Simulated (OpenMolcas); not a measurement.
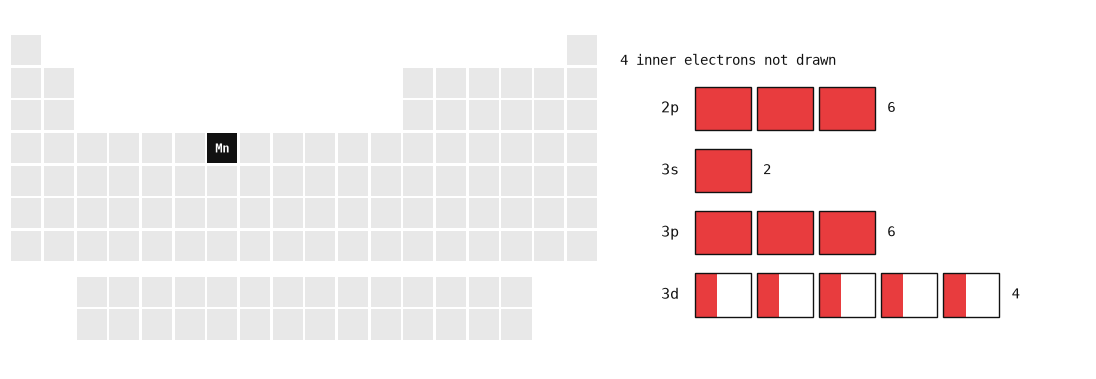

Left, the place of manganese in the periodic table; right, the outer shells of the leading configuration of the lowest level: a box for each of the 2l + 1 orbitals, shaded by the share of the shell that is filled, with the electron count at the right.

Multiconfigurational calculation: Mn³⁺ (part 1 of 2)

- system: Mn³⁺, among 2 point charges of −0.8 e at 1.98 Å, linear (D∞h), whose field is part of the energies.
- method: state-averaged CASSCF, active space 4 electrons in the shell 3d, basis ANO-RCC-VDZP, DKH2 scalar Hamiltonian, spin-orbit coupling by RASSI with atomic mean-field integrals (OpenMolcas)

Results in brief:

- outcome: converged
- energy of the lowest spin-free term: −1156.69982 hartree
- energy of the lowest spin-orbit level: −1156.70035 hartree
- largest spread among components of a term: 0.0 cm⁻¹
- hardware: 1 thread of Arm Neoverse V1, 24 GiB of memory available, shared host
- wall time: 22 s

Remarks:

Without dynamic correlation the splittings between terms come out too large, often by 20 to 50 %. Limits: point charges lack covalency, field too small at true ligand charges; small active space favours high spin, ground spin may be wrong.

The input:
```
&GATEWAY
Coord
1

Mn 0.0 0.0 0.0
Basis=ANO-RCC-VDZP
Group=XYZ
NoMove
AngMom=0.0 0.0 0.0
AMFI
XField
1 Angstrom 0
0.000000 0.000000 1.980000 -0.800000
&SEWARD
&RASSCF
FileOrb=start.orb
Symmetry=1
Spin=5
nActEl=4 0 0
Inactive=3 6
Ras2=5 0
CIRoot=5 5 1
SDav=5
CIMx=300
Iter=120 100
PrWF=0.3
OrbListing=Nothing
MaxOrb=0
>>> COPY $Project.JobIph JOB001
&RASSCF
FileOrb=start.orb
Symmetry=1
Spin=3
nActEl=4 0 0
Inactive=3 6
Ras2=5 0
CIRoot=45 45 1
SDav=45
CIMx=300
Iter=120 100
PrWF=0.3
OrbListing=Nothing
MaxOrb=0
>>> COPY $Project.JobIph JOB002
&RASSCF
FileOrb=start.orb
Symmetry=1
Spin=1
nActEl=4 0 0
Inactive=3 6
Ras2=5 0
CIRoot=50 50 1
SDav=50
CIMx=300
Iter=120 100
PrWF=0.3
OrbListing=Nothing
MaxOrb=0
>>> COPY $Project.JobIph JOB003
&RASSI
NrOfJobIphs=3 5 45 50
1 2 3 4 5
1 2 3 4 5 6 7 8 9 10 11 12 13 14 15 16 17 18 19 20 21 22 23 24 25 26 27
28 29 30 31 32 33 34 35 36 37 38 39 40 41 42 43 44 45
1 2 3 4 5 6 7 8 9 10 11 12 13 14 15 16 17 18 19 20 21 22 23 24 25 26 27
28 29 30 31 32 33 34 35 36 37 38 39 40 41 42 43 44 45 46 47 48 49 50
IphNames
JOB001
JOB002
JOB003
EJob
SpinOrbit
DIPRint=1.0
SOCoupling=1000.0
Subsets=2
Property=9
'ANGMOM' 1 'ANGMOM' 2 'ANGMOM' 3 'MLTPL  1' 1 'MLTPL  1' 2 'MLTPL  1' 3
'AMFI' 1 'AMFI' 2 'AMFI' 3
SOProperty=3
'ANGMOM' 1 'ANGMOM' 2 'ANGMOM' 3
```

The file start.orb holds starting orbitals from an earlier step. A driver script formed the levels outside the program, from RASSI's spin-orbit matrix and the active-space energies, averaged over the components of each term or state.

Run as:
```bash
OMP_NUM_THREADS=1 MOLCAS_MEM=1689 MOLCAS_PROJECT=a pymolcas a.inp > a.log  # once for each step of the input, in one work folder
```

The program's output (extracts):
```
--- SEWARD ---
Basis set label: MN.ANO-RCC...5S4P2D1F.

      Electronic valence basis set:
      ------------------
      Associated Effective Charge  25.000000 au
      Associated Actual Charge     25.000000 au
      Nuclear Model: Point charge

      Shell  nPrim  nBasis  Cartesian Spherical Contaminant
         s      21       5        X
         p      15       4        X
         d      10       2                 X
         f       6       1                 X
                  Relativistic Douglas-Kroll-Hess integrals:
                    - DKH order of Hamiltonian: 2
                    - DKH order of Properties : 0
                  Atomic mean-field integrals
--- RASSCF ---
Wave function specifications:
      -----------------------------

      Number of closed shell electrons          18
      Number of electrons in active shells       4
      Max number of holes in RAS1 space          0
      Max nr of electrons in RAS3 space          0
      Number of inactive orbitals                9
      Number of active orbitals                  5
      Number of secondary orbitals              20
      Spin quantum number                      2.0
      State symmetry                             1
Orbital specifications:
      -----------------------

      Symmetry species                           1   2
                                                ag  au
      Frozen orbitals                            0   0
      Inactive orbitals                          3   6
      Active orbitals                            5   0
      RAS1 orbitals                              0   0
      RAS2 orbitals                              5   0
      RAS3 orbitals                              0   0
      Secondary orbitals                         7  13
      Deleted orbitals                           0   0
      Number of basis functions                 15  19
      Number of CSFs                             5
      Number of root(s) required                 5
      Iter CI   SX   CI       RASSCF       Energy    max ROT     max BLB   max BLB  Level Ln srch  Step   QN
          iter iter root      energy       change     param      element    value   shift minimum  type update
 Nr of preliminary CI iterations:   1
      Total energies have been shifted. Add                -1000.00 au
        1   1    7    0  -156.50293825    0.00E+00  -1.80E-01*   6  12 2 -3.46E-01*  0.00   0.00    SX    NO
        2   1    6    0  -156.66046702   -1.58E-01*  6.27E-02    4  10 2  2.32E-01*  0.15   0.00    SX    NO
        3   1    6    0  -156.68108608   -2.06E-02* -3.77E-02    6  12 2 -8.30E-02*  0.00   0.00    SX    NO
        4   1    6    0  -156.68512842   -4.04E-03* -2.13E-02    5  11 2  5.12E-02*  0.08   0.00    SX    NO
        5   1    6    0  -156.68661722   -1.49E-03*  7.45E-03    6  12 2 -2.85E-02*  0.04   0.64    QN   YES
        6   1    5    0  -156.68729144   -6.74E-04* -3.70E-04    6  12 2 -7.34E-04*  0.05   1.02    QN   YES
        7   1    4    0  -156.68729180   -3.61E-07* -1.69E-04    6   9 1 -8.97E-05   0.05   0.89    QN   YES
        8   1    4    0  -156.68729182   -1.64E-08*  2.77E-05    5  11 2  1.91E-05   0.05   0.82    QN   YES
        9   1    2    0  -156.68729182   -1.06E-09  -5.05E-07    6  12 2 -1.90E-06   0.05   0.98    QN   YES
      Convergence after  9 iterations
       10   1    2    0  -156.68729182   -2.73E-12  -5.05E-07    5  11 2  9.20E-08   0.05   0.98    QN   YES
      Natural orbitals and occupation numbers for root  1
      sym 1:   1.000000   1.000000  -0.000000   1.000000   1.000000
      Natural orbitals and occupation numbers for root  2
      sym 1:   1.000000   1.000000  -0.000000   1.000000   1.000000
      Natural orbitals and occupation numbers for root  3
      sym 1:   1.000000   0.000000   1.000000   1.000000   1.000000
::    RASSCF root number  1 Total energy:  -1156.69981851
::    RASSCF root number  2 Total energy:  -1156.69141752
::    RASSCF root number  3 Total energy:  -1156.69141752
::    RASSCF root number  4 Total energy:  -1156.67690277
::    RASSCF root number  5 Total energy:  -1156.67690277
--- RASSCF ---
Wave function specifications:
      -----------------------------

      Number of closed shell electrons          18
      Number of electrons in active shells       4
      Max number of holes in RAS1 space          0
      Max nr of electrons in RAS3 space          0
      Number of inactive orbitals                9
      Number of active orbitals                  5
      Number of secondary orbitals              20
      Spin quantum number                      1.0
      State symmetry                             1
Orbital specifications:
      -----------------------

      Symmetry species                           1   2
                                                ag  au
      Frozen orbitals                            0   0
      Inactive orbitals                          3   6
      Active orbitals                            5   0
      RAS1 orbitals                              0   0
      RAS2 orbitals                              5   0
      RAS3 orbitals                              0   0
      Secondary orbitals                         7  13
      Deleted orbitals                           0   0
      Number of basis functions                 15  19
      Number of CSFs                            45
      Number of root(s) required                45
      Iter CI   SX   CI       RASSCF       Energy    max ROT     max BLB   max BLB  Level Ln srch  Step   QN
          iter iter root      energy       change     param      element    value   shift minimum  type update
 Nr of preliminary CI iterations:   1
      Total energies have been shifted. Add                -1000.00 au
        1   1    6    0  -156.52310508    0.00E+00  -1.73E-02    8  15 1 -1.77E-02*  0.04   0.00    SX    NO
        2   1    6    0  -156.52408518   -9.80E-04*  6.75E-03    6  12 2 -2.04E-02*  0.02   0.00    SX    NO
        3   1    6    0  -156.52424624   -1.61E-04* -4.52E-03    6  12 2  9.61E-03*  0.03   0.00    SX    NO
        4   1    6    0  -156.52430197   -5.57E-05* -2.62E-03    6  12 2 -6.05E-03*  0.02   0.00    SX    NO
        5   1    5    0  -156.52432133   -1.94E-05*  9.80E-04    6  12 2  3.56E-03*  0.03   0.63    QN   YES
        6   1    4    0  -156.52433215   -1.08E-05* -7.36E-06    5  10 2  1.67E-05   0.03   1.01    QN   YES
        7   1    3    0  -156.52433215   -4.40E-10  -1.38E-06    6  12 2 -1.02E-06   0.03   0.99    QN   YES
      Convergence after  7 iterations
        8   1    3    0  -156.52433215   -2.05E-12  -1.38E-06    6  10 1 -2.27E-07   0.03   0.99    QN   YES
      Natural orbitals and occupation numbers for root  1
      sym 1:   1.000000   0.932001   0.135998   1.000000   0.932001
      Natural orbitals and occupation numbers for root  2
      sym 1:   1.000000   0.932001   0.135998   1.000000   0.932001
      Natural orbitals and occupation numbers for root  3
      sym 1:   0.927121   0.942373   0.261011   0.942373   0.927121
::    RASSCF root number  1 Total energy:  -1156.58828540
::    RASSCF root number  2 Total energy:  -1156.58828540
::    RASSCF root number  3 Total energy:  -1156.58597195
::    RASSCF root number  4 Total energy:  -1156.58597195
::    RASSCF root number  5 Total energy:  -1156.58576599
::    RASSCF root number  6 Total energy:  -1156.58576599
::    RASSCF root number  7 Total energy:  -1156.58193938
::    RASSCF root number  8 Total energy:  -1156.58193938
::    RASSCF root number  9 Total energy:  -1156.57826012
::    RASSCF root number 10 Total energy:  -1156.57826012
::    RASSCF root number 11 Total energy:  -1156.57738149
::    RASSCF root number 12 Total energy:  -1156.57338420
::    RASSCF root number 13 Total energy:  -1156.57211489
::    RASSCF root number 14 Total energy:  -1156.57211489
::    RASSCF root number 15 Total energy:  -1156.56963798
::    RASSCF root number 16 Total energy:  -1156.56963798
::    RASSCF root number 17 Total energy:  -1156.56622648
::    RASSCF root number 18 Total energy:  -1156.56622648
::    RASSCF root number 19 Total energy:  -1156.56502749
::    RASSCF root number 20 Total energy:  -1156.56502749
::    RASSCF root number 21 Total energy:  -1156.55986895
::    RASSCF root number 22 Total energy:  -1156.55908850
::    RASSCF root number 23 Total energy:  -1156.55585025
::    RASSCF root number 24 Total energy:  -1156.55585025
::    RASSCF root number 25 Total energy:  -1156.54998341
::    RASSCF root number 26 Total energy:  -1156.54998341
::    RASSCF root number 27 Total energy:  -1156.54771996
::    RASSCF root number 28 Total energy:  -1156.54771996
::    RASSCF root number 29 Total energy:  -1156.54616375
::    RASSCF root number 30 Total energy:  -1156.54616375
--- RASSCF ---
Wave function specifications:
      -----------------------------

      Number of closed shell electrons          18
      Number of electrons in active shells       4
      Max number of holes in RAS1 space          0
      Max nr of electrons in RAS3 space          0
      Number of inactive orbitals                9
      Number of active orbitals                  5
      Number of secondary orbitals              20
      Spin quantum number                      0.0
      State symmetry                             1
Orbital specifications:
      -----------------------

      Symmetry species                           1   2
                                                ag  au
      Frozen orbitals                            0   0
      Inactive orbitals                          3   6
      Active orbitals                            5   0
      RAS1 orbitals                              0   0
      RAS2 orbitals                              5   0
      RAS3 orbitals                              0   0
      Secondary orbitals                         7  13
      Deleted orbitals                           0   0
      Number of basis functions                 15  19
      Number of CSFs                            50
      Number of root(s) required                50
      Iter CI   SX   CI       RASSCF       Energy    max ROT     max BLB   max BLB  Level Ln srch  Step   QN
          iter iter root      energy       change     param      element    value   shift minimum  type update
 Nr of preliminary CI iterations:   1
      Total energies have been shifted. Add                -1000.00 au
        1   1    5    0  -156.44346833    0.00E+00   7.20E-03    8  15 1 -7.36E-03*  0.02   0.00    SX    NO
        2   1    6    0  -156.44371213   -2.44E-04* -2.95E-03    6  12 2 -1.05E-02*  0.01   0.00    SX    NO
        3   1    5    0  -156.44375435   -4.22E-05* -1.98E-03    6  12 2  5.04E-03*  0.02   0.00    SX    NO
        4   1    5    0  -156.44376930   -1.49E-05* -1.17E-03    6  12 2 -3.22E-03*  0.02   0.00    SX    NO
        5   1    5    0  -156.44377471   -5.41E-06* -4.44E-04    6  12 2  1.93E-03*  0.02   0.62    QN   YES
        6   1    3    0  -156.44377787   -3.16E-06*  1.89E-06    6  12 2  3.89E-06   0.02   1.00    QN   YES
        7   1    2    0  -156.44377787   -4.05E-11  -1.57E-07    6  12 2 -3.82E-07   0.02   1.01    QN   YES
      Convergence after  7 iterations
        8   1    2    0  -156.44377787   -2.73E-12  -1.57E-07    6  12 2 -4.97E-08   0.02   1.01    QN   YES
      Natural orbitals and occupation numbers for root  1
      sym 1:   1.000000   1.000000   0.000000   1.000000   1.000000
      Natural orbitals and occupation numbers for root  2
      sym 1:   1.000000   1.000000  -0.000000   1.000000   1.000000
      Natural orbitals and occupation numbers for root  3
      sym 1:   1.000000   0.500000   1.000000   0.500000   1.000000
::    RASSCF root number  1 Total energy:  -1156.54061472
::    RASSCF root number  2 Total energy:  -1156.54061472
::    RASSCF root number  3 Total energy:  -1156.53200677
::    RASSCF root number  4 Total energy:  -1156.53200677
::    RASSCF root number  5 Total energy:  -1156.52982842
::    RASSCF root number  6 Total energy:  -1156.52918475
::    RASSCF root number  7 Total energy:  -1156.52918475
::    RASSCF root number  8 Total energy:  -1156.52755166
::    RASSCF root number  9 Total energy:  -1156.52755166
::    RASSCF root number 10 Total energy:  -1156.52750801
::    RASSCF root number 11 Total energy:  -1156.52750801
::    RASSCF root number 12 Total energy:  -1156.52560003
::    RASSCF root number 13 Total energy:  -1156.52560003
::    RASSCF root number 14 Total energy:  -1156.52053673
::    RASSCF root number 15 Total energy:  -1156.52053673
::    RASSCF root number 16 Total energy:  -1156.52006680
::    RASSCF root number 17 Total energy:  -1156.52006680
::    RASSCF root number 18 Total energy:  -1156.51788848
::    RASSCF root number 19 Total energy:  -1156.51788848
::    RASSCF root number 20 Total energy:  -1156.51741886
::    RASSCF root number 21 Total energy:  -1156.51313718
::    RASSCF root number 22 Total energy:  -1156.51313718
::    RASSCF root number 23 Total energy:  -1156.49511667
::    RASSCF root number 24 Total energy:  -1156.48861318
::    RASSCF root number 25 Total energy:  -1156.48861318
::    RASSCF root number 26 Total energy:  -1156.47460540
::    RASSCF root number 27 Total energy:  -1156.47460540
::    RASSCF root number 28 Total energy:  -1156.46923229
::    RASSCF root number 29 Total energy:  -1156.46103917
::    RASSCF root number 30 Total energy:  -1156.46103917
```

(Continued in part 2.)
